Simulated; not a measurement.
# SiP+ (triplet): inputs that go wrong

2 inputs are run for SiP+ (triplet) as typed; the log has to tell whether the result can be used and what must change.

Program: an electronic-structure code, Gaussian basis. Level of theory: the settings change from run to run. These are calculated values, not measurements.

9 further runs of the same task are left out: 3 that didn't finish, 6 set aside as unsound or not needed.

## (1) The system

The geometry is a PBE0/def2-TZVP stationary point (not a proven minimum) of the parent state, kept for this charge and spin.

2 atoms, charge 1, spin multiplicity 3.

Atoms are counted from 1 here; the program's logs count them from 0.

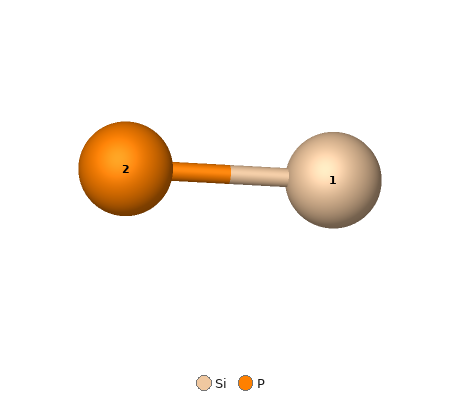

The geometry (silicon light orange, phosphorus orange); atoms are numbered from 1 in the order of the file.

## (2) Try 1

in.yaml reads:

```yaml
crystal:
  periodic: [false, false, false]
  atoms:
    - {symbol: Si, position_ang: [0.000000, 0.000000, 0.000000]}
    - {symbol: P, position_ang: [0.000000, 0.000000, 2.233000]}
basis:
  gaussian: {orbitals: cc-pVDZ}
total_charge: 1
magnetization: {spin_polarized: false, initial_magnetization: 2}
hamiltonian: {xc: {name: B3LYP}}
correlation: {method: ccsd_t, frozen_orbitals: {Si: 0}}
scf: {omitted_lower_state_checks: [cluster_reference]}
output: {forces: true}
```

Launch:

```console
dft run in.yaml --threads 1 --pin off --events-out ev --progress --plain --max-ram 2393MiB
```

What it wrote:

```text
Functional definition: B3LYP
  name "B3LYP"
  cite "Stephens, Devlin, Chabalowski & Frisch, J. Phys. Chem. 98, 11623 (1994) doi:10.1021/j100096a001"
  cite "Becke, Phys. Rev. A 38, 3098 (1988) doi:10.1103/PhysRevA.38.3098"
  cite "Lee, Yang & Parr, Phys. Rev. B 37, 785 (1988) doi:10.1103/PhysRevB.37.785"
  cite "Vosko, Wilk & Nusair, Can. J. Phys. 58, 1200 (1980) doi:10.1139/p80-159"
  parameter a0 = 0.2
  parameter ax = 0.72
  parameter ac = 0.81
  exchange = (1 - a0 - ax)*slater_x + ax*b88_x + a0*exact_x
  correlation = (1 - ac)*vwn_rpa_c + ac*lyp_c
these checks for a lower state are left out or cut short: cluster_reference
Error: "frozen_orbitals" has no count for P
```

Wall time 0.06 s (1 thread of Arm Neoverse V2, shared host).

What is wrong: The run was refused. The frozen-orbital counts are incomplete or too large. Cure: leave frozen_orbitals out, or give each element a count that its core has.

## (3) Try 2

in.yaml reads:

```yaml
crystal:
  periodic: [false, false, false]
  atoms:
    - {symbol: Si, position_ang: [0.000000, 0.000000, 0.000000]}
    - {symbol: P, position_ang: [0.000000, 0.000000, 2.233000]}
basis:
  gaussian: {orbitals: cc-pVDZ}
total_charge: 1
magnetization: {spin_polarized: false, initial_magnetization: 2}
correlation: {active_space: {ras: {orbitals: [3, 2, 21], electrons: 9, max_holes: 2, max_particles: 2}, fixed_orbitals: true}}
output: {forces: true}
```

Same command.

What it wrote:

```text
Functional definition: HF
  name "HF"
  cite "Fock, Z. Phys. 61, 126 (1930) doi:10.1007/BF01340294"
  parent pbe
  exchange = exact_x
  correlation = 0
377 factors; integrals over basis functions are off by at most 1.1e-3 eV
mean field evaluation 1: about -17121.9477 eV, gradient 1.4e1 eV
mean field evaluation 2: about -17122.1112 eV, gradient 1.4e1 eV
mean field evaluation 4: about -17123.5080 eV, gradient 1.2e0 eV
mean field evaluation 8: about -17123.5691 eV, gradient 5.4e-1 eV
mean field evaluation 16: about -17123.5881 eV, gradient 2.5e-6 eV
mean field evaluation 32: about -17123.5881 eV, gradient 6.6e-5 eV
mean field evaluation 64: about -17123.5881 eV, gradient 9.5e-6 eV
mean field evaluation 96: about -17124.0843 eV, gradient 3.3e0 eV
mean field evaluation 128: about -17123.5879 eV, gradient 6.6e-2 eV
mean field evaluation 160: about -17123.5867 eV, gradient 1.4e-1 eV
mean field -17124.75268911 eV, -629.3230537504 hartree, gradient 2.1e-6 eV, S^2 2.000000; 12 other end points of the search recorded, 0 dependent functions left out
reference -17124.75268911 eV, -629.3230537504 hartree; 15, 13 occupied and 21, 23 virtual orbitals, 377 factors
Error: 9 electrons in 26 orbitals form no window around the highest filled level of the reference
```

Wall time 0.75 s (1 thread of Arm Neoverse V2, shared host).

Diagnosis: The run stopped with an error. The electron count of the restricted space is wrong. Cure: count the correlated electrons again.

## (4) How the runs ended

```
try            level                ended                                                  cause    time
  1  CCSD(T)/cc-pVDZ              refused  the frozen-orbital counts are incomplete or too large  0.06 s
  2     CISD/cc-pVDZ  stopped by an error    the electron count of the restricted space is wrong  0.75 s
```

1 refused, 1 stopped by an error.
